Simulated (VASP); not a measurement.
# Quasiparticle energies of AlP in VASP

Aim: the quasiparticle gap of AlP, and what it costs to get it. The cell is of the zinc-blende type, one of the forms listed for this formula. The start is a cell from a database of measured crystal structures.

Calculated with VASP 6.6.1; PBE; plane waves and PAW (P_GW, Al_GW), in the first sound run; inputs show where later runs differ.

The database entry behind the starting cell differs from later determinations by our own check (0.1 to 0.3 % short, probably kX units), so it need not match the best structure at ambient conditions.

### 1. Set-up

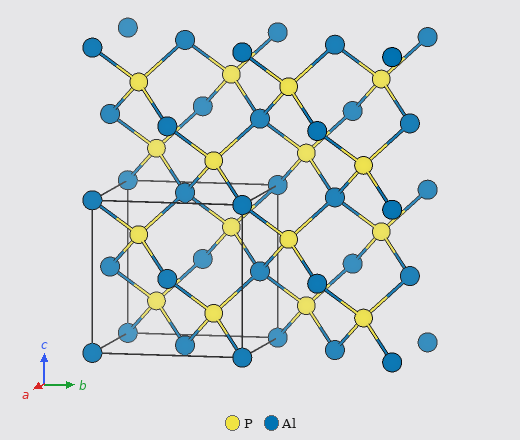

The starting structure, seen slightly off an axis (phosphorus yellow, aluminium blue). 1×2×2 cells are drawn. This picture shows the conventional cell, with its axes. Bonds to atoms that aren't drawn are left out. Some periodic images of atoms are drawn too.

### 2. Empty bands, functional PBE

The next step needs empty bands that the ground-state run didn't converge, so the Hamiltonian is diagonalised exactly for NBANDS bands, in a single step. LOPTICS writes the k-derivatives of the orbitals (WAVEDER), which give the long-wavelength limit of the screening.

Contents of INCAR:

```
SYSTEM = AlP
PREC = Accurate
ENCUT = 300
ISMEAR = 0
SIGMA = 0.01
LREAL = .FALSE.
GGA = PE
NBANDS = 128
ALGO = Exact
NELM = 1
LWAVE = .TRUE.
LCHARG = .FALSE.
LOPTICS = .TRUE.
NEDOS = 1000
CSHIFT = 0.1
```

Contents of POSCAR:

```
AlP
1.0
    0.0000000000      2.7255000000      2.7255000000
    2.7255000000      0.0000000000      2.7255000000
    2.7255000000      2.7255000000      0.0000000000
P Al
1 1
Direct
    0.7500000000      0.7500000000      0.7500000000
    0.0000000000      0.0000000000      0.0000000000
```

Contents of KPOINTS:

```
Automatic mesh
0
Gamma
6 6 6
0 0 0
```

Potentials, in the order of the species: P_GW and Al_GW (PBE family, release 64).

Started as:

```sh
$ mpirun -np 8 vasp_std
```

The log of the run:

```text
[banner, memory and clock lines left out]
running    8 mpi-ranks, on    1 nodes
 distrk:  each k-point on    8 cores,    1 groups
 distr:  one band on    1 cores,    8 groups

 POSCAR found type information on POSCAR P Al
 POSCAR found :  2 types and       2 ions
|                                                                             |
|           W    W    AA    RRRRR   N    N  II  N    N   GGGG   !!!           |
|           W    W   A  A   R    R  NN   N  II  NN   N  G    G  !!!           |
|           W    W  A    A  R    R  N N  N  II  N N  N  G       !!!           |
|           W WW W  AAAAAA  RRRRR   N  N N  II  N  N N  G  GGG   !            |
|           WW  WW  A    A  R   R   N   NN  II  N   NN  G    G                |
|           W    W  A    A  R    R  N    N  II  N    N   GGGG   !!!           |
|                                                                             |
|     For optimal performance we recommend to set                             |
|       NCORE = 2 up to number-of-cores-per-socket                            |
|     NCORE specifies how many cores store one orbital (NPAR=cpu/NCORE).      |
|     This setting can greatly improve the performance of VASP for DFT.       |
|     The default, NCORE=1 might be grossly inefficient on modern             |
|     multi-core architectures or massively parallel machines. Do your        |
|     Unfortunately you need to use the default for GW and RPA                |
|     calculations (for HF NCORE is supported but not extensively tested      |
|     yet).                                                                   |
|                                                                             |

 LDA part: xc-table for (Slater+PW92), standard interpolation
 found WAVECAR, reading the header
  number of bands has changed, file:    10 present:   128
  trying to continue reading WAVECAR, but it might fail
 POSCAR, INCAR and KPOINTS ok, starting setup
 FFT: planning ... GRIDC
 FFT: planning ... GRID_SOFT
 FFT: planning ... GRID
 reading WAVECAR
 random initialization beyond band           10
 the WAVECAR file was read successfully
 initial charge from wavefunction
 entering main loop
       N       E                     dE             d eps       ncg     rms          rms(c)
DIA:   1    -0.103617354334E+02   -0.10362E+02    0.00000E+00     0   0.000E+00
   1 F= -.10361735E+02 E0= -.10361735E+02  d E =-.300619E-13
 writing wavefunctions
 optical routines
 imaginary and real dielectric function
 recalculating local potential from charge density
 direction            1
 direction            2
 direction            3
```

Wall time 8.2 s (8 MPI ranks of AMD EPYC 7R13 (Zen 3), shared host); peak memory 0.76 GiB.

The logs omit lines about the potential files and the build; timing stands in the text.

From OUTCAR (step 2):

```text
ion  position               nearest neighbor table
   1  0.750  0.750  0.750-   2 2.36   2 2.36   2 2.36   2 2.36
   2  0.000  0.000  0.000-   1 2.36   1 2.36   1 2.36   1 2.36

  LATTYP: Found a face centered cubic cell.
 ALAT       =     5.4510000000

 Subroutine GETGRP returns: Found 24 space group operations
 (whereof 24 operations were pure point group operations)

The static configuration has the point symmetry T_d .

 Found     16 irreducible k-points:

   k-points           NKPTS =     16   k-points in BZ     NKDIM =     16   number of bands    NBANDS=    128

   dimension x,y,z NGX =    24 NGY =   24 NGZ =   24
   dimension x,y,z NGXF=    48 NGYF=   48 NGZF=   48

   ENCUT  =  300.0 eV  22.05 Ry    4.70 a.u.   5.44  5.44  5.44*2*pi/ulx,y,z

   NELECT =       8.0000    total number of electrons

 k-points in reciprocal lattice and weights: Automatic mesh
   0.00000000  0.00000000  0.00000000       0.005
   0.16666667  0.00000000  0.00000000       0.037
   0.33333333  0.00000000  0.00000000       0.037
   0.50000000  0.00000000  0.00000000       0.019
   0.16666667  0.16666667  0.00000000       0.028
   0.33333333  0.16666667  0.00000000       0.111
   0.50000000  0.16666667  0.00000000       0.111
  -0.33333333  0.16666667  0.00000000       0.111
  -0.16666667  0.16666667  0.00000000       0.056
[...]
-0.33333333  0.33333333  0.16666667       0.111
  -0.33333333  0.50000000  0.16666667       0.056

 average (electrostatic) potential at core
       1 -74.3813       2 -53.0360

 E-fermi :   3.9573

 k-point     1 :       0.0000    0.0000    0.0000
  band No.  band energies     occupation
      1      -7.6255      2.00000
      2       3.9108      2.00000
      3       3.9108      2.00000
      4       3.9108      2.00000
      5       7.2535      0.00000
      6       8.4758      0.00000
      7       8.4758      0.00000
      8       8.4758      0.00000
      9      12.7306      0.00000
    ...

 k-point     2 :       0.1667    0.0000    0.0000
  band No.  band energies     occupation
      1      -7.3206      2.00000
      2       2.0358      2.00000
      3       3.6676      2.00000
      4       3.6676      2.00000
      5       7.5600      0.00000
      6       8.9122      0.00000
      7       8.9122      0.00000
      8       9.5988      0.00000
      9      12.0966      0.00000
    ...

 k-point     3 :       0.3333    0.0000    0.0000
  band No.  band energies     occupation
      1      -6.5261      2.00000
      2      -0.4413      2.00000
      3       3.2947      2.00000
      4       3.2947      2.00000
      5       6.9820      0.00000
      6       8.9603      0.00000
      7       8.9603      0.00000
      8      11.8716      0.00000
      9      13.0351      0.00000
    ...

  Total        0.6424458      0.6424458      0.6424458     -0.0000000      0.0000000      0.0000000
  in kB       25.4201735     25.4201735     25.4201735     -0.0000000      0.0000000      0.0000000
  external PRESSURE =      25.4201735 kB  Pullay stress =       0.0000000 kB

  energy-cutoff  :      300.00
  volume of cell :       40.49
      direct lattice vectors                 reciprocal lattice vectors
     0.000000000  2.725500000  2.725500000    -0.183452578  0.183452578  0.183452578
     2.725500000  0.000000000  2.725500000     0.183452578 -0.183452578  0.183452578
     2.725500000  2.725500000  0.000000000     0.183452578  0.183452578 -0.183452578

 POSITION                                       TOTAL-FORCE (eV/Angst)
 -----------------------------------------------------------------------------------
      4.08825      4.08825      4.08825        -0.000000      0.000000      0.000000
      0.00000      0.00000      0.00000         0.000000     -0.000000     -0.000000
 -----------------------------------------------------------------------------------
    total drift:                                0.000002      0.000002      0.000002

  FREE ENERGIE OF THE ION-ELECTRON SYSTEM (eV)
  ---------------------------------------------------
  free  energy   TOTEN  =       -10.3617354334 eV

  energy  without entropy=      -10.3617354334  energy(sigma->0) =      -10.36173543

 plasma frequency squared (from intraband transitions) (eV^2)
  --------------------------------------------------------------------------------------
       0.000      -0.000      -0.000
      -0.000       0.000      -0.000
      -0.000       0.000       0.000

[... 3 further parts left out ...]
```

WAVECAR now holds 128 bands for 8 electrons. Its independent-particle dielectric tensor has xx, yy, zz = 9.5, 9.5, 9.5 on this mesh, which isn't tested for convergence in mesh or bands and lacks local fields.

### 3. G0W0, functional PBE, start PBE

This step: G0W0 on PBE; plane waves and PAW (P_GW, Al_GW) (VASP 6.6.1).

G0W0 keeps orbitals and screening fixed and shifts each of the lowest NBANDSGW levels once.

Contents of INCAR:

```
SYSTEM = AlP
PREC = Accurate
ENCUT = 300
ISMEAR = 0
SIGMA = 0.01
LREAL = .FALSE.
GGA = PE
NBANDS = 128
ALGO = EVGW0
NELMGW = 1
ENCUTGW = 120
NOMEGA = 64
PRECFOCK = Fast
NBANDSGW = 16
LWAVE = .FALSE.
LCHARG = .FALSE.
```

POSCAR is that of step 2.

KPOINTS is that of step 2.

Started as:

```sh
$ mpirun -np 8 vasp_std
```

The log of the run:

```text
[banner, memory and clock lines left out]
running    8 mpi-ranks, on    1 nodes
 distrk:  each k-point on    8 cores,    1 groups
 distr:  one band on    1 cores,    8 groups

 POSCAR found type information on POSCAR P Al
 POSCAR found :  2 types and       2 ions
 [... a notice as in an earlier step ...]

|                                                                             |
|           W    W    AA    RRRRR   N    N  II  N    N   GGGG   !!!           |
|           W    W   A  A   R    R  NN   N  II  NN   N  G    G  !!!           |
|           W    W  A    A  R    R  N N  N  II  N N  N  G       !!!           |
|           W WW W  AAAAAA  RRRRR   N  N N  II  N  N N  G  GGG   !            |
|           WW  WW  A    A  R   R   N   NN  II  N   NN  G    G                |
|           W    W  A    A  R    R  N    N  II  N    N   GGGG   !!!           |
|                                                                             |
|     The default for ENCUTGWSOFT is different in this version of VASP.       |
|     please manually set ENCUTGWSOFT =120 in the INCAR file.                 |
|                                                                             |

 LDA part: xc-table for (Slater+PW92), standard interpolation
 found WAVECAR, reading the header
 POSCAR, INCAR and KPOINTS ok, starting setup
 FFT: planning ... GRIDC
 FFT: planning ... GRID_SOFT
 FFT: planning ... GRID
 reading WAVECAR
 the WAVECAR file was read successfully
 initial charge from wavefunction
 available memory per node:     32.50 GB, setting MAXMEM to     33275

 The Fermi energy was updated, please check that it is located mid-gap
 values below the HOMO (VB) or above the LUMO (CB) will cause erroneous energies
 E-fermi :   4.6956

 calculate exact exchange contribution
 the WAVEDER file was read successfully
energies w=
    0.000    0.000    0.451    0.000    0.901    0.000    1.349    0.000
    1.794    0.000    2.236    0.000    2.672    0.000    3.104    0.000
    3.530    0.000    3.951    0.000    4.366    0.000    4.775    0.000
    5.178    0.000    5.576    0.000    5.969    0.000    6.358    0.000
    6.742    0.000    7.123    0.000    7.501    0.000    7.877    0.000
    8.252    0.000    8.626    0.000    9.000    0.000    9.375    0.000
    9.752    0.000   10.133    0.000   10.517    0.000   10.906    0.000
   11.302    0.000   11.706    0.000   12.118    0.000   12.541    0.000
   12.977    0.000   13.426    0.000   13.892    0.000   14.376    0.000
   14.881    0.000   15.410    0.000   15.966    0.000   16.554    0.000
   17.178    0.000   17.843    0.000   18.554    0.000   19.320    0.000
   20.149    0.000   21.051    0.000   22.039    0.000   23.128    0.000
   24.336    0.000   25.688    0.000   27.212    0.000   28.948    0.000
   30.944    0.000   33.267    0.000   36.006    0.000   39.285    0.000
   43.282    0.000   48.263    0.000   54.635    0.000   63.072    0.000
   74.754    0.000   91.969    0.000  119.810    0.000  172.361    0.000
 responsefunction array rank=     136
 LDA part: xc-table for (Slater+PW92), standard interpolation

 min. memory requirement per mpi rank    148.0 MB, per node   1184.1 MB

 allocating   8 responsefunctions rank=   136
 shmem allocating  64 responsefunctions rank=   136
 response function shared by NCSHMEM nodes    1
 Doing            8  frequencies on each core in blocks of           64
NQ=   1    0.0000    0.0000    0.0000,
|.........|.........|.........|.........|.........|.........|.........|.........
 performed        279000 updates of chi_q(r,r)
 total number of BLAS operations         28.58 Gflops
NQ=   2    0.1667    0.0000    0.0000,
|.........|.........|.........|.........|.........|.........|.........|.........
 performed        837000 updates of chi_q(r,r)
 total number of BLAS operations         95.07 Gflops
NQ=   3    0.3333    0.0000    0.0000,
|.........|.........|.........|.........|.........|.........|.........|.........
 performed       1395000 updates of chi_q(r,r)
 total number of BLAS operations        156.21 Gflops
NQ=   4    0.5000    0.0000    0.0000,
|.........|.........|.........|.........|.........|.........|.........|.........
 performed       1855000 updates of chi_q(r,r)
 total number of BLAS operations        209.21 Gflops
NQ=   5    0.1667    0.1667    0.0000,
|.........|.........|.........|.........|.........|.........|.........|.........
 performed       2413000 updates of chi_q(r,r)
 total number of BLAS operations        279.00 Gflops
NQ=   6    0.3333    0.1667    0.0000,
|.........|.........|.........|.........|.........|.........|.........|.........
 performed       3323000 updates of chi_q(r,r)
 total number of BLAS operations        394.65 Gflops
NQ=   7    0.5000    0.1667    0.0000,
|.........|.........|.........|.........|.........|.........|.........|.........
 performed       4233000 updates of chi_q(r,r)
 total number of BLAS operations        504.86 Gflops
NQ=   8   -0.3333    0.1667    0.0000,
|.........|.........|.........|.........|.........|.........|.........|.........
 performed       5143000 updates of chi_q(r,r)
 total number of BLAS operations        611.52 Gflops
NQ=   9   -0.1667    0.1667    0.0000,
|.........|.........|.........|.........|.........|.........|.........|.........
 performed       5922000 updates of chi_q(r,r)
 total number of BLAS operations        712.10 Gflops
NQ=  10    0.3333    0.3333    0.0000,
|.........|.........|.........|.........|.........|.........|.........|.........
 performed       6480000 updates of chi_q(r,r)
 total number of BLAS operations        786.43 Gflops
NQ=  11    0.5000    0.3333    0.0000,
|.........|.........|.........|.........|.........|.........|.........|.........
 performed       7390000 updates of chi_q(r,r)
 total number of BLAS operations        891.33 Gflops
NQ=  12   -0.3333    0.3333    0.0000,
|.........|.........|.........|.........|.........|.........|.........|.........
 performed       8169000 updates of chi_q(r,r)
 total number of BLAS operations        984.15 Gflops
NQ=  13    0.5000    0.5000    0.0000,
|.........|.........|.........|.........|.........|.........|.........|.........
 performed       8571000 updates of chi_q(r,r)
 total number of BLAS operations       1027.50 Gflops
NQ=  14    0.5000    0.3333    0.1667,
|.........|.........|.........|.........|.........|.........|.........|.........
 performed       9604000 updates of chi_q(r,r)
 total number of BLAS operations       1150.55 Gflops
NQ=  15   -0.3333    0.3333    0.1667,
|.........|.........|.........|.........|.........|.........|.........|.........
 performed      10571000 updates of chi_q(r,r)
 total number of BLAS operations       1258.38 Gflops
NQ=  16   -0.3333    0.5000    0.1667,
|.........|.........|.........|.........|.........|.........|.........|.........
 performed      11354000 updates of chi_q(r,r)
 total number of BLAS operations       1337.01 Gflops
 resolving degeneracies of screened two electron integrals

 calculate QP shifts <psi_nk| G(iteration)W_0 |psi_nk>: iteration 1
 entering main loop
```

Elapsed: 3.3 min, on 8 MPI ranks; peak memory 1.6 GiB.

Parts of OUTCAR (step 3):

```text
The static configuration has the point symmetry T_d .

 Found     16 irreducible k-points:

   k-points           NKPTS =     16   k-points in BZ     NKDIM =    216   number of bands    NBANDS=    128

   NELECT =       8.0000    total number of electrons

 E-fermi :   4.6956

 QP shifts <psi_nk| G(iteration)W_0 |psi_nk>: iteration 1
 for sc-GW calculations column KS-energies equals QP-energies in previous step
 and V_xc(KS)=  KS-energies - (<T + V_ion + V_H > + <T+V_H+V_ion>^1  + <V_x>^1)
 k-point   1 :       0.0000    0.0000    0.0000
  band No.  KS-energies  QP-energies   sigma(KS)   V_xc(KS)     V^pw_x(r,r')   Z            occupation Imag(sigma)
      1      -7.6255      -8.1539     -11.8793     -11.0835     -18.4377       0.6640       2.0000       1.2067
      2       3.9108       3.2886     -12.7916     -11.9720     -13.9783       0.7592       2.0000       0.0396
      3       3.9108       3.2886     -12.7916     -11.9720     -13.9783       0.7592       2.0000       0.0396
      4       3.9108       3.2886     -12.7916     -11.9720     -13.9783       0.7592       2.0000       0.0396
      5       7.2535       7.5706      -9.7409     -10.1518      -5.6520       0.7717       0.0000      -0.0599
      6       8.4758       8.8256      -9.2138      -9.6731      -4.9305       0.7616       0.0000      -0.0689
      7       8.4758       8.8256      -9.2138      -9.6731      -4.9305       0.7616       0.0000      -0.0689
      8       8.4758       8.8256      -9.2138      -9.6731      -4.9305       0.7616       0.0000      -0.0689
    ...

 k-point   2 :       0.1667    0.0000    0.0000
  band No.  KS-energies  QP-energies   sigma(KS)   V_xc(KS)     V^pw_x(r,r')   Z            occupation Imag(sigma)
      1      -7.3206      -7.8363     -11.9425     -11.1660     -18.3956       0.6642       2.0000       1.1593
      2       2.0358       1.3686     -12.0707     -11.1710     -13.8140       0.7417       2.0000       0.0548
      3       3.6676       3.0341     -12.6708     -11.8350     -13.9212       0.7580       2.0000       0.0400
      4       3.6676       3.0341     -12.6708     -11.8350     -13.9212       0.7580       2.0000       0.0400
      5       7.5600       7.8801      -9.4017      -9.8175      -5.3081       0.7700       0.0000      -0.0613
      6       8.9122       9.2656      -9.3095      -9.7765      -4.8839       0.7568       0.0000      -0.0750
      7       8.9122       9.2656      -9.3095      -9.7765      -4.8839       0.7568       0.0000      -0.0750
      8       9.5988       9.9161      -9.9607     -10.3838      -5.3992       0.7498       0.0000      -0.0856
    ...

 k-point   3 :       0.3333    0.0000    0.0000
  band No.  KS-energies  QP-energies   sigma(KS)   V_xc(KS)     V^pw_x(r,r')   Z            occupation Imag(sigma)
      1      -6.5261      -7.0230     -12.1919     -11.4561     -18.3585       0.6753       2.0000       1.0258
      2      -0.4413      -1.1457     -11.4827     -10.4809     -14.3917       0.7030       2.0000       0.1312
      3       3.2947       2.6386     -12.5706     -11.7012     -13.9612       0.7546       2.0000       0.0428
      4       3.2947       2.6386     -12.5706     -11.7012     -13.9612       0.7546       2.0000       0.0428
      5       6.9820       7.2806      -9.2912      -9.6766      -5.3660       0.7748       0.0000      -0.0571
      6       8.9603       9.2870      -9.0441      -9.4738      -4.6054       0.7604       0.0000      -0.0766
      7       8.9603       9.2870      -9.0441      -9.4738      -4.6054       0.7604       0.0000      -0.0766
      8      11.8716      12.0307      -9.3744      -9.5918      -4.0323       0.7316       0.0000      -0.1892
    ...

[... 7 parts as in an earlier step ...]

[... 5 further parts left out ...]
```

This step gave:

* quasiparticle gap on the mesh: 2.285 eV
* smallest direct quasiparticle gap on the mesh: 4.282 eV
* gap of the starting orbitals on the mesh: 1.570 eV

GW takes the gap from 1.570 to 2.285 eV. The value holds for 128 bands, ENCUTGW = 120 eV and this mesh, and isn't shown to be converged in them.

(Part 1 of 5 ends here.)

[Lines on the potential files, build, host, timing and source positions are cut from VASP's logs without a mark.]

[Logs are printed without paths, hosts, clocks, repeated set-up lines and the standing remarks that a program may print on its own settings, such as how far it seeks lower states.]

[Hosts, paths, dates, database ids (printed as entryN), source tags and the programs' standing remarks are cut or masked in the printed files.]

[Pressures printed for these runs are not shown converged in the cutoff: they can be off by several GPa and have the wrong sign.]

[In band tables of VASP the shares of atoms and orbitals are scaled to a sum of 1 inside the atoms' spheres.]
